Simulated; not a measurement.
# ZrPbO3: a test of stability by relaxation, part 3 of 4

This session takes ZrPbO3 and sets out to break the symmetry and see whether a relaxation comes back and disturb the structure and relax it again.

DFT r2SCAN, scalar-relativistic, plane waves, PAW.

## 7. The disturbed cell, one point

The input, input.yaml:

```yaml
crystal:
  lattice:
    - [4.190438124, 0.0804358121, 0.2063144155]
    - [0.0804358121, 4.3606430223, -0.0911605165]
    - [0.2063144155, -0.0911605165, 3.9846116772]
  atoms:
    - { symbol: Zr, position: [-0.0483609761, 0.0038571502, 0.0150942869] }
    - { symbol: Pb, position: [0.503197159, 0.5208346449, 0.4967708909] }
    - { symbol: O, position: [0.515066833, 0.0365065889, -0.0025026749] }
    - { symbol: O, position: [0.022578398, -0.0389376345, 0.4869298742] }
    - { symbol: O, position: [0.0075185861, 0.4777392504, 0.0037076229] }
basis:
  ecutwfc: 500
kpoints:
  mp_grid: { grid: [6, 6, 6] }
hamiltonian:
  xc: r2scan
scf:
  occupations: { method: gaussian, width: 0.05 }
output:
  forces: true
  stress: true
  eigenvalues: true
```

Command:

```sh
> dft run input.yaml --threads 1 --pin off --max-ram 2560MiB --backend cpu --events-out ev --progress --plain --runs-dir out
```

Log, shortened:

```text
Warning: RAYON_NUM_THREADS=1 ignored (pool sized by the plan → 1); use --threads N
[...]
Pseudopotentials: kind: paw
Pseudopotential: Zr, paw, valence charge 12, recommended cutoff 500 eV (meta_gga), Zr.paw
Pseudopotential: Pb, paw, valence charge 14, recommended cutoff 500 eV (meta_gga), Pb.paw
Pseudopotential: O, paw, valence charge 6, recommended cutoff 500 eV (meta_gga), O.paw
Functional definition: r2SCAN
[...]
Crystal: 5 atoms, lattice volume = 72.562 Å³
[...]
  atom   2  Pb    -0.71189544     0.02525729     0.17403887
  atom   3  O     -3.11481458    -0.30751916    -0.08807894
  atom   4  O      0.28922161    -0.56891415     1.47759877
  atom   5  O     -0.25324452     0.88954781    -0.11263512
[...]
--- Stress (GPa, compression-positive) ---
        9.580642      -2.490149      -4.568620
       -2.490148      -5.384833       2.559335
       -4.568622       2.559337       8.576357
  P = ⅓ Tr σ = 4.2574 GPa (42.574 kbar)
--- Band table (eV; the first three rows and the last of 112) ---
[... band rows left out ...]
[...]
```

It took 22 s on 1 thread of Intel Xeon 6975P-C (Granite Rapids), shared host; peak memory 0.63 GiB.

## 8. Relaxation of the disturbed structure

input.yaml: that of step 7 with these lines changed.

```diff
@@ -23 +23,10 @@
   eigenvalues: true
+  write_density: true
+  write_potential: true
+  elf: true
+  volumetric_format: npy
+relax:
+  adjacent_minimum: "off"
+  f_tol: 0.01
+  max_steps: 80
+  cell: { stress_tol: 0.1 }
```

Command:

```sh
> dft run input.yaml --threads 1 --pin off --max-ram 2560MiB --backend cpu --events-out ev --progress --plain --runs-dir out
```

Log:

```text
Warning: RAYON_NUM_THREADS=1 ignored (pool sized by the plan → 1); use --threads N
[... 11 set-up lines as earlier in the session ...]
Crystal: 5 atoms, lattice volume = 72.562 Å³
Basis set: ecut = 500 eV, 1829 PW (Γ), exchange–correlation on 128×128×120 points (64 copies of the dense FFT grid, shifted against one another)
Bands: 27, of which v1, the nominal top of the filled ones, is band 22 counted from 1 (21 counted from 0)
[... 1 set-up line as earlier in the session ...]
Space group: P1 (ITA 1), of the structure as read, at distance tolerance 4.2e-5 Å
k-points: 112 of 216 (time reversal used)
[... 13 set-up lines as earlier in the session ...]
SCF iter   1: F=—  HF=-17826.207938 eV  |F-HF|=—  |Δ(HF+E_count)|=         —  Δρ=1.21e-2  dr2=1.25e-1  dr2_τ=2.54e-1  ethr=1.77e-3  ⟨swp⟩=6.4  Hψ=13481  notcnv=0
preconditioner: auto → Resta (q_TF=auto, 2.510 Å⁻¹)  ε∞=3.8  [insulator: Δε(μ)=2.393 eV  Ē_g=16.775 eV  σ=0.050 eV  W_gap=1.00  n_scr=18 (ndim 8)  ℏωp=28.3 eV  f_vac=0.000  D(μ)=0.00/eV (n_scr^D=0)  ε∞_Penn≈3.8]
SCF iter   2: F=—  HF=-17826.266016 eV  |F-HF|=—  |Δ(HF+E_count)|=   5.81e-2  Δρ=5.84e-3  dr2=1.01e-2  dr2_τ=4.72e-3  ethr=2.83e-4  ⟨swp⟩=2.0  Hψ=6235  notcnv=0  defer=112
SCF iter   3: F=—  HF=-17826.265460 eV  |F-HF|=—  |Δ(HF+E_count)|=   5.55e-4  Δρ=2.47e-3  dr2=2.97e-3  dr2_τ=2.41e-4  ethr=2.30e-5  ⟨swp⟩=2.8  Hψ=5338  notcnv=0  defer=112
SCF iter   4: F=—  HF=-17826.265169 eV  |F-HF|=—  |Δ(HF+E_count)|=   2.91e-4  Δρ=5.29e-4  dr2=1.38e-4  dr2_τ=2.17e-5  ethr=6.76e-6  ⟨swp⟩=2.6  Hψ=5193  notcnv=0  defer=112
SCF iter   5: F=—  HF=-17826.265196 eV  |F-HF|=—  |Δ(HF+E_count)|=   2.75e-5  Δρ=2.86e-4  dr2=4.95e-5  dr2_τ=7.84e-6  ethr=3.13e-7  ⟨swp⟩=2.0  Hψ=4833  notcnv=0  defer=112
SCF iter   6: F=—  HF=-17826.265191 eV  |F-HF|=—  |Δ(HF+E_count)|=   5.93e-6  Δρ=7.29e-5  dr2=2.69e-6  dr2_τ=3.72e-7  ethr=1.12e-7  ⟨swp⟩=2.0  Hψ=4519  notcnv=0  defer=112
SCF iter   7: F=—  HF=-17826.265192 eV  |F-HF|=—  |Δ(HF+E_count)|=   1.45e-6  Δρ=2.48e-5  dr2=4.37e-7  dr2_τ=3.54e-8  ethr=6.12e-9  ⟨swp⟩=2.0  Hψ=4901  notcnv=0  defer=112
SCF iter   8: F=-17826.265192 eV  HF=-17826.265192 eV  |F-HF|=4.12e-8  |Δ(HF+E_count)|=   3.99e-9  Δρ=9.59e-6  dr2=6.87e-8  dr2_τ=4.51e-9  ethr=2.27e-10  ⟨swp⟩=13.8  Hψ=21653  notcnv=0
SCF 1 converged in 8 iterations: F = -17826.265192 eV  dr2 = 6.87e-8
relax step   1: F+E_penalty+E_count = -17826.26519192 eV  Δ(F+E_penalty+E_count) = +0.000e0 eV  max|allowed force component| = 3.791e0 eV/Å  Δτ_max = 0.0000 Å  P = +4.257 GPa  Ω = 72.562 Å³  (8 SCF iters, dr2 threshold 1.00e-7 eV, accepted)
Crystal: 5 atoms, lattice volume = 72.626 Å³
Basis set: ecut = 500 eV, 1841 PW (Γ), exchange–correlation on 128×128×120 points (64 copies of the dense FFT grid, shifted against one another)
[... 2 set-up lines as earlier in the session ...]
iter 1 solved again at ethr=3.77e-4 eV; its pass at ethr=3.10e-3 eV (dr2=1.66e-1 eV) is discarded
SCF iter   1: F=—  HF=-17826.458012 eV  |F-HF|=—  |Δ(HF+E_count)|=         —  Δρ=1.72e-2  dr2=1.67e-1  dr2_τ=2.27e0  ethr=3.77e-4  ⟨swp⟩=1.1  Hψ=21884  notcnv=0
preconditioner: auto → Resta (q_TF=auto, 2.510 Å⁻¹)  ε∞=3.9  [insulator: Δε(μ)=2.570 eV  Ē_g=16.656 eV  σ=0.050 eV  W_gap=1.00  n_scr=18 (ndim 8)  ℏωp=28.2 eV  f_vac=0.000  D(μ)=0.00/eV (n_scr^D=0)  ε∞_Penn≈3.9]
SCF iter   2: F=—  HF=-17826.958046 eV  |F-HF|=—  |Δ(HF+E_count)|=   5.00e-1  Δρ=8.80e-3  dr2=3.29e-2  dr2_τ=4.14e-3  ethr=3.77e-4  ⟨swp⟩=3.1  Hψ=6645  notcnv=0
SCF iter   3: F=—  HF=-17826.956692 eV  |F-HF|=—  |Δ(HF+E_count)|=   1.35e-3  Δρ=3.82e-3  dr2=6.92e-3  dr2_τ=9.01e-4  ethr=7.47e-5  ⟨swp⟩=2.6  Hψ=5295  notcnv=0
SCF iter   4: F=—  HF=-17826.957573 eV  |F-HF|=—  |Δ(HF+E_count)|=   8.81e-4  Δρ=1.31e-3  dr2=9.35e-4  dr2_τ=1.73e-4  ethr=1.57e-5  ⟨swp⟩=2.0  Hψ=5279  notcnv=0  defer=2
SCF iter   5: F=—  HF=-17826.957635 eV  |F-HF|=—  |Δ(HF+E_count)|=   6.18e-5  Δρ=4.26e-4  dr2=1.01e-4  dr2_τ=9.73e-6  ethr=2.12e-6  ⟨swp⟩=2.0  Hψ=4914  notcnv=0  defer=2
SCF iter   6: F=—  HF=-17826.957678 eV  |F-HF|=—  |Δ(HF+E_count)|=   4.28e-5  Δρ=1.77e-4  dr2=1.85e-5  dr2_τ=2.72e-6  ethr=2.30e-7  ⟨swp⟩=2.8  Hψ=5358  notcnv=0  defer=2
SCF iter   7: F=—  HF=-17826.957677 eV  |F-HF|=—  |Δ(HF+E_count)|=   1.17e-6  Δρ=5.62e-5  dr2=1.70e-6  dr2_τ=2.49e-7  ethr=4.21e-8  ⟨swp⟩=2.0  Hψ=4930  notcnv=0  defer=2
SCF iter   8: F=-17826.957677 eV  HF=-17826.957677 eV  |F-HF|=1.47e-8  |Δ(HF+E_count)|=   3.92e-7  Δρ=1.27e-5  dr2=1.05e-7  dr2_τ=5.40e-9  ethr=1.14e-9  ⟨swp⟩=11.5  Hψ=23899  notcnv=0
SCF 2 converged in 8 iterations: F = -17826.957677 eV  dr2 = 1.05e-7
relax step   2: F+E_penalty+E_count = -17826.95767694 eV  Δ(F+E_penalty+E_count) = -6.925e-1 eV  max|allowed force component| = 1.703e0 eV/Å  Δτ_max = 0.1520 Å  P = +0.409 GPa  Ω = 72.626 Å³  energy of the carried Pulay correction = -2.895e-5 eV  (8 SCF iters, dr2 threshold 5.00e-7 eV, accepted)
Crystal: 5 atoms, lattice volume = 71.320 Å³
iter 1 solved again at ethr=2.84e-4 eV; its pass at ethr=3.10e-3 eV (dr2=1.25e-1 eV) is discarded
SCF iter   1: F=—  HF=-17826.551519 eV  |F-HF|=—  |Δ(HF+E_count)|=         —  Δρ=1.33e-2  dr2=1.26e-1  dr2_τ=1.98e0  ethr=2.84e-4  ⟨swp⟩=1.6  Hψ=21761  notcnv=0
preconditioner: auto → Resta (q_TF=auto, 2.517 Å⁻¹)  ε∞=3.9  [insulator: Δε(μ)=2.954 eV  Ē_g=16.868 eV  σ=0.050 eV  W_gap=1.00  n_scr=18 (ndim 8)  ℏωp=28.5 eV  f_vac=0.002  D(μ)=0.00/eV (n_scr^D=0)  ε∞_Penn≈3.9]
SCF iter   2: F=—  HF=-17827.231186 eV  |F-HF|=—  |Δ(HF+E_count)|=   6.80e-1  Δρ=7.19e-3  dr2=3.82e-2  dr2_τ=2.28e-3  ethr=2.84e-4  ⟨swp⟩=3.2  Hψ=7011  notcnv=0
SCF iter   3: F=—  HF=-17827.226919 eV  |F-HF|=—  |Δ(HF+E_count)|=   4.27e-3  Δρ=3.29e-3  dr2=7.96e-3  dr2_τ=5.20e-4  ethr=8.67e-5  ⟨swp⟩=2.9  Hψ=5511  notcnv=0  defer=23
SCF iter   4: F=—  HF=-17827.227747 eV  |F-HF|=—  |Δ(HF+E_count)|=   8.28e-4  Δρ=1.16e-3  dr2=7.75e-4  dr2_τ=1.10e-4  ethr=1.81e-5  ⟨swp⟩=2.0  Hψ=5134  notcnv=0  defer=24
SCF iter   5: F=—  HF=-17827.227723 eV  |F-HF|=—  |Δ(HF+E_count)|=   2.45e-5  Δρ=5.39e-4  dr2=1.66e-4  dr2_τ=2.72e-5  ethr=1.76e-6  ⟨swp⟩=2.0  Hψ=5024  notcnv=0  defer=24
SCF iter   6: F=—  HF=-17827.227727 eV  |F-HF|=—  |Δ(HF+E_count)|=   4.59e-6  Δρ=2.12e-4  dr2=2.60e-5  dr2_τ=1.14e-6  ethr=3.77e-7  ⟨swp⟩=2.0  Hψ=4010  notcnv=0  defer=26
SCF iter   7: F=—  HF=-17827.227730 eV  |F-HF|=—  |Δ(HF+E_count)|=   2.44e-6  Δρ=9.22e-5  dr2=5.24e-6  dr2_τ=5.68e-7  ethr=5.90e-8  ⟨swp⟩=2.0  Hψ=4951  notcnv=0  defer=26
SCF iter   8: F=-17827.227729 eV  HF=-17827.227729 eV  |F-HF|=4.95e-10  |Δ(HF+E_count)|=   6.96e-7  Δρ=1.37e-5  dr2=1.25e-7  dr2_τ=8.48e-9  ethr=1.14e-9  ⟨swp⟩=10.8  Hψ=25275  notcnv=0
SCF 3 converged in 8 iterations: F = -17827.227729 eV  dr2 = 1.25e-7
relax step   3: F+E_penalty+E_count = -17827.22772901 eV  Δ(F+E_penalty+E_count) = -2.701e-1 eV  max|allowed force component| = 4.652e-1 eV/Å  Δτ_max = 0.1946 Å  P = +3.909 GPa  Ω = 71.320 Å³  energy of the carried Pulay correction = +5.615e-4 eV  (8 SCF iters, dr2 threshold 5.00e-7 eV, accepted)
[... 14 lines left out ...]
relax step   4: F+E_penalty+E_count = -17827.35631476 eV  Δ(F+E_penalty+E_count) = -1.286e-1 eV  max|allowed force component| = 2.396e-1 eV/Å  Δτ_max = 0.2000 Å  P = -0.682 GPa  Ω = 73.731 Å³  energy of the carried Pulay correction = -5.203e-4 eV  (9 SCF iters, dr2 threshold 5.00e-7 eV, accepted)
[... 12 lines left out ...]
relax step   5: F+E_penalty+E_count = -17827.38713083 eV  Δ(F+E_penalty+E_count) = -3.082e-2 eV  max|allowed force component| = 2.730e-2 eV/Å  Δτ_max = 0.1637 Å  P = +0.294 GPa  Ω = 73.564 Å³  energy of the carried Pulay correction = -4.466e-4 eV  (8 SCF iters, dr2 threshold 5.00e-7 eV, accepted)
[... 10 lines left out ...]
relax step   6: F+E_penalty+E_count = -17827.38861222 eV  Δ(F+E_penalty+E_count) = -1.481e-3 eV  max|allowed force component| = 4.331e-3 eV/Å  Δτ_max = 0.0154 Å  P = -0.044 GPa  Ω = 73.681 Å³  energy of the carried Pulay correction = -4.981e-4 eV  (6 SCF iters, dr2 threshold 5.00e-7 eV, accepted)
[... 11 lines left out ...]
relax step   7: F+E_penalty+E_count = -17827.38867044 eV  Δ(F+E_penalty+E_count) = -5.821e-5 eV  max|allowed force component| = 5.107e-4 eV/Å  Δτ_max = 0.0034 Å  P = +0.000 GPa  Ω = 73.665 Å³  energy of the carried Pulay correction = -4.911e-4 eV  (6 SCF iters, dr2 threshold 4.46e-8 eV, accepted)
[... 11 lines left out ...]
relax step   8: F+E_penalty+E_count = -17827.39002608 eV  Δ(F+E_penalty+E_count) = -1.356e-3 eV  max|allowed force component| = 3.967e-4 eV/Å  Δτ_max = 0.0000 Å  P = +0.047 GPa  Ω = 73.665 Å³  stress off target by 1.13e-1 GPa  SCF on the basis re-selected at this cell (its energy is not comparable with the rows above)  (6 SCF iters)
[... 11 lines left out ...]
relax step   9: F+E_penalty+E_count = -17827.39003192 eV  Δ(F+E_penalty+E_count) = -5.841e-6 eV  max|allowed force component| = 5.559e-4 eV/Å  Δτ_max = 0.0015 Å  P = +0.004 GPa  Ω = 73.694 Å³  energy of the carried Pulay correction = -1.436e-5 eV  (5 SCF iters, dr2 threshold 3.20e-8 eV, accepted)
iter 1 solved again at ethr=6.22e-8 eV; its pass at ethr=3.10e-3 eV (dr2=2.74e-5 eV) is discarded
SCF iter   1: F=—  HF=-17827.390043 eV  |F-HF|=—  |Δ(HF+E_count)|=         —  Δρ=2.29e-5  dr2=2.58e-8  dr2_τ=4.86e-9  ethr=6.22e-8  ⟨swp⟩=3.9  Hψ=22921  notcnv=0
preconditioner: auto → Resta (q_TF=auto, 2.504 Å⁻¹)  ε∞=3.8  [insulator: Δε(μ)=3.577 eV  Ē_g=16.773 eV  σ=0.050 eV  W_gap=1.00  n_scr=18 (ndim 8)  ℏωp=28.0 eV  f_vac=0.006  D(μ)=0.00/eV (n_scr^D=0)  ε∞_Penn≈3.8]
SCF iter   2: F=—  HF=-17827.390044 eV  |F-HF|=—  |Δ(HF+E_count)|=   1.44e-6  Δρ=1.14e-5  dr2=5.33e-9  dr2_τ=4.16e-8  ethr=5.86e-11  ⟨swp⟩=2.9  Hψ=5815  notcnv=0
SCF iter   3: F=—  HF=-17827.390045 eV  |F-HF|=—  |Δ(HF+E_count)|=   3.29e-7  Δρ=5.32e-6  dr2=1.64e-9  dr2_τ=8.66e-9  ethr=1.21e-11  ⟨swp⟩=2.0  Hψ=4470  notcnv=0
SCF iter   4: F=-17827.390045 eV  HF=-17827.390045 eV  |F-HF|=9.46e-10  |Δ(HF+E_count)|=   8.78e-8  Δρ=6.18e-7  dr2=9.06e-11  dr2_τ=1.06e-10  ethr=1.00e-12  ⟨swp⟩=6.4  Hψ=18773  notcnv=0
SCF 10 converged in 4 iterations: F = -17827.390045 eV  dr2 = 9.06e-11
relax step  10: F+E_penalty+E_count = -17827.39004483 eV  Δ(F+E_penalty+E_count) = -1.291e-5 eV  max|allowed force component| = 5.803e-4 eV/Å  Δτ_max = 0.0000 Å  P = +0.003 GPa  Ω = 73.694 Å³  stress off target by 6.39e-3 GPa  SCF on the basis re-selected at this cell (its energy is not comparable with the rows above)  (4 SCF iters)
basis re-selected at this cell: Δ(F+E_penalty+E_count) = -1.291e-5 eV, ΔP = -0.000 GPa vs the last step (what re-selecting the basis moved, of the pressure what is left beyond the Pulay correction that the steps carried, after the strain that the cell walked since its last selection, with what the two solves' SCF thresholds leave and, on support functions, any second-order correction that the steps lacked; it is no measure of the basis error at this ecutwfc). This SCF's stress stands 6.39e-3 GPa from its target on what of the cell is left free (relax.cell.stress_tol is 1.00e-1 GPa) and its largest allowed force component is 5.80e-4 eV/Å (relax.f_tol is 1.00e-2 eV/Å): within both
SCF converged after 4 iterations
Free energy (F): -17827.390045 eV
Harris-Foulkes:  -17827.390045 eV  (|F-HF|=9.46e-10)
Internal energy: -17827.390045 eV  (E = F + TS)
E sigma→0 (E₀):  -17827.390045 eV
Fermi energy:    10.694193 eV
--- Per-component energies (eV) ---
  E_band       = -175.156846
  E_kinetic    = 1150.289835
  E_local      = -2680.531104  (includes V_loc(G=0)·N_el)
  E_nonlocal   = 568.233966
  E_hartree    = 974.301031
  E_xc         = -587.556600
  E_vxc        = -677.455267  (∫ρ·V_xc dr)
  E_paw        = -13880.148034  (= ΣΔE_a)
  E_vpaw       = -527.769507  (= ΣTr[D̂ρ^β])
  E_aug_tail   = 0.003048  (compensation charges beyond the density's cutoff)
  E_vtau       = 43.470161  (kinetic-family band-sum trace: ∫τ·v_τ [+ j·A + Jᵃ·Aᵃ] dr)
  E_ewald      = -3372.687125
  E_core_change = 0.704938  (= ΣΔE_core)
  E_smearing   = -0.000000  (= −TS)
  E_closure    = -0.000000  (closes the sum)
  Σ components = -17827.390045   (vs F -17827.390045, Δ=0.00e0)
--- Forces (eV/Å), atoms counted from 1 ---
  atom   1  Zr     0.00055054    -0.00057711    -0.00032406
  atom   2  Pb    -0.00027734     0.00026989     0.00030215
  atom   3  O     -0.00004917     0.00012589    -0.00001104
  atom   4  O     -0.00009191     0.00013679     0.00000856
  atom   5  O     -0.00014859     0.00006054     0.00004099
  max |Σ_I F_I| component: 1.66e-5 eV/Å
--- Stress (GPa, compression-positive) ---
        0.003089       0.000322      -0.001124
        0.000322       0.001302       0.000294
       -0.001124       0.000294       0.006002
  P = ⅓ Tr σ = 0.0035 GPa (0.035 kbar)
--- Band table (eV; the first three rows and the last of 112) ---
  k-point 0: bands = ["-39.9701", "-17.4127", "-17.4126", "-17.3932", "-9.1911", "-8.6142", "-8.6136", "-6.8563", "-6.8562", "-6.7742", "-6.6087", "-6.6086", "3.0222", "6.1994", "6.2423", "6.2425", "7.4801", "7.4804", "7.6186", "7.8219", "8.0104", "8.0110", "13.2636", "13.2645", "13.7081", "15.3976", "15.3986"]
  k-point 1: bands = ["-39.9693", "-17.4775", "-17.4113", "-17.3945", "-9.0916", "-8.6146", "-8.4798", "-6.8598", "-6.8504", "-6.7722", "-6.6029", "-6.5989", "2.7684", "6.0808", "6.2263", "6.2346", "7.3663", "7.4231", "7.5954", "7.6600", "7.9628", "8.0615", "13.2927", "13.6662", "13.7610", "14.6969", "15.5652"]
  k-point 2: bands = ["-39.9676", "-17.6068", "-17.4085", "-17.3919", "-8.9640", "-8.6167", "-8.1332", "-6.8647", "-6.8375", "-6.7659", "-6.5934", "-6.5720", "2.3533", "5.4240", "6.1121", "6.1900", "7.1575", "7.1669", "7.4704", "7.7032", "8.0994", "8.4177", "13.1974", "13.4741", "14.2540", "14.3962", "15.9317"]
  k-point 111: bands = ["-39.9601", "-17.6547", "-17.6546", "-17.6400", "-7.9974", "-7.9971", "-7.9855", "-6.7896", "-6.7896", "-6.6157", "-6.3462", "-6.3461", "2.2740", "4.4827", "4.4832", "5.0431", "5.0438", "5.0546", "6.0663", "8.5022", "8.5023", "8.7440", "15.3820", "15.5073", "15.5075", "16.0053", "16.0055"]
--- Relaxed structure (8 steps of the walk, 8 accepted, 2 SCFs on fresh bases) ---
  F+E_penalty+E_count = -17827.39004483 eV   max|allowed force component| = 5.803e-4 eV/Å   (the final SCF, on the basis selected at the relaxed cell)
  cell:  # Å, volume = 73.6941 Å³
    - [4.192680193429222, -0.01985797818914192, -0.021046675941719273]
    - [-0.021280916689534073, 4.192759784055196, 0.021787302084296994]
    - [-0.019941450991311255, 0.019263913054051313, 4.192492813482864]
  atoms:
    - { symbol: Zr, position: [-0.010803068705563622, 0.01081152615688548, 0.010779600699543965] }
    - { symbol: Pb, position: [0.43572850158930654, 0.5642868087279608, 0.5642377900802826] }
    - { symbol: O, position: [0.5076337546114783, -0.03372866184442922, -0.03369549943810636] }
    - { symbol: O, position: [0.03372079806062606, -0.033731755911019484, 0.49237400707274387] }
    - { symbol: O, position: [0.03372001444415251, 0.4923620827706024, -0.03369589841446423] }
```

Run time: 4.1 min. Hardware: 1 thread of Intel Xeon 6975P-C (Granite Rapids), shared host; peak memory 0.67 GiB.

Relaxation path:

```csv
step,E - E(step 1) (eV/cell),largest force component (eV/Å),pressure (GPa),volume (Å³)
1,0.0000,3.7908,4.26,72.56
2,-0.6925,1.7033,0.41,72.63
3,-0.9625,0.4652,3.91,71.32
4,-1.0911,0.2396,-0.68,73.73
5,-1.1219,0.0273,0.29,73.56
6,-1.1234,0.0043,-0.04,73.68
7,-1.1235,0.0005,0.00,73.67
8,-1.1248,0.0004,0.05,73.67
9,-1.1248,0.0006,0.00,73.69
10,-1.1249,0.0006,0.00,73.69
```

Step 1 is the start. Steps 8, 10 each repeat the geometry before them on a plane-wave basis chosen anew, so the energy can jump there without any move.

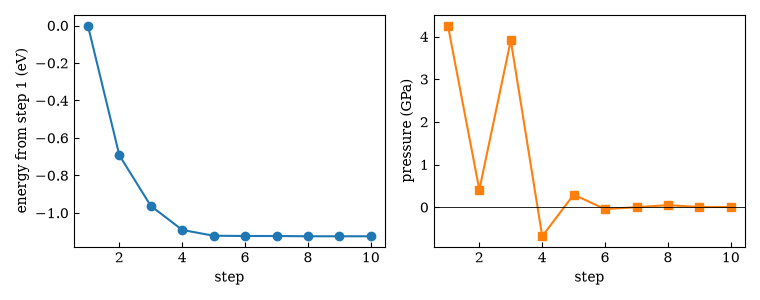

Energy and pressure along the relaxation.

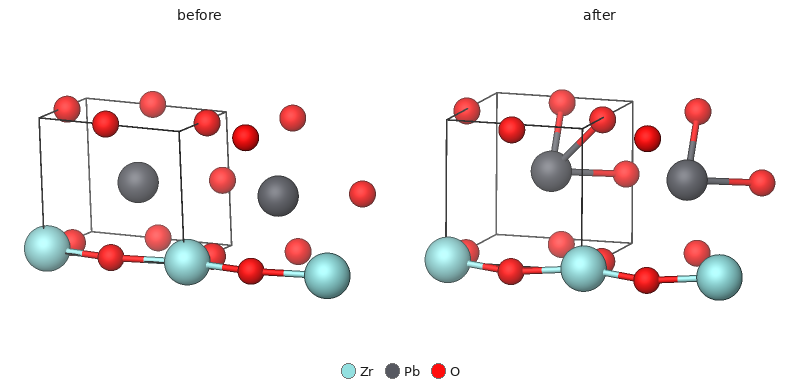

The structure before (left) and after (right) the relaxation, drawn at the same scale.

|  | before | after | change |
| --- | --- | --- | --- |
| a (Å) | 4.196 | 4.193 | -0.1 % |
| b (Å) | 4.362 | 4.193 | -3.9 % |
| c (Å) | 3.991 | 4.193 | +5.1 % |
| α (°) | 92.45 | 89.44 | -3.3 % |
| β (°) | 84.25 | 90.56 | +7.5 % |
| γ (°) | 87.91 | 90.56 | +3.0 % |
| volume (Å³/atom) | 14.51 | 14.74 | +1.6 % |
| shortest distance (Å) | 1.841 | 2.033 | +10.4 % |
| space group (0.01 Å) | P1 | R3m | changed |

The maps below are laid out on this run's own conventional cell (a, b, c = 5.900, 5.900, 7.333 Å).

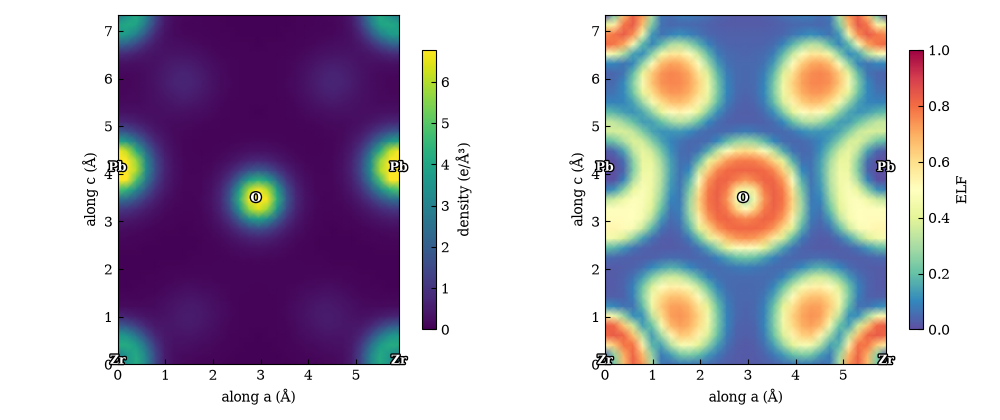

Density (left) and ELF (right) in a lattice plane of the grid's cell (edges 5.90 and 7.33 Å, at 0.000 of the third edge), which holds Zr and Pb and O. Only atoms in the plane are labelled; the density scale stops at 6.77 e/Å³. Both are smooth fields of the valence electrons: close to the nuclei they are not physical.

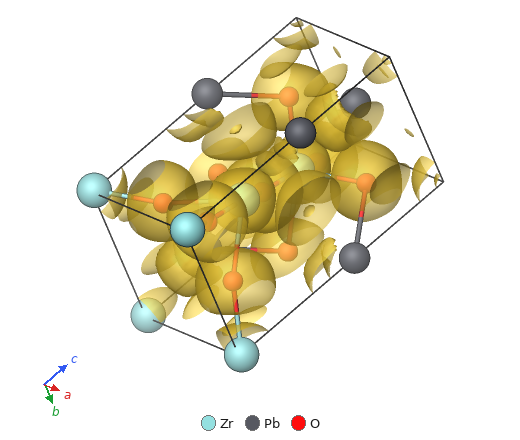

Surface of ELF = 0.47, drawn in one cell.

Outside the cores ELF peaks at 0.84 in the shell around O, 0.6 Å from O; 0.53 beside Pb, off the lines to its neighbours, 1.3 Å from Pb.

(Part 3 of 4 ends here.)
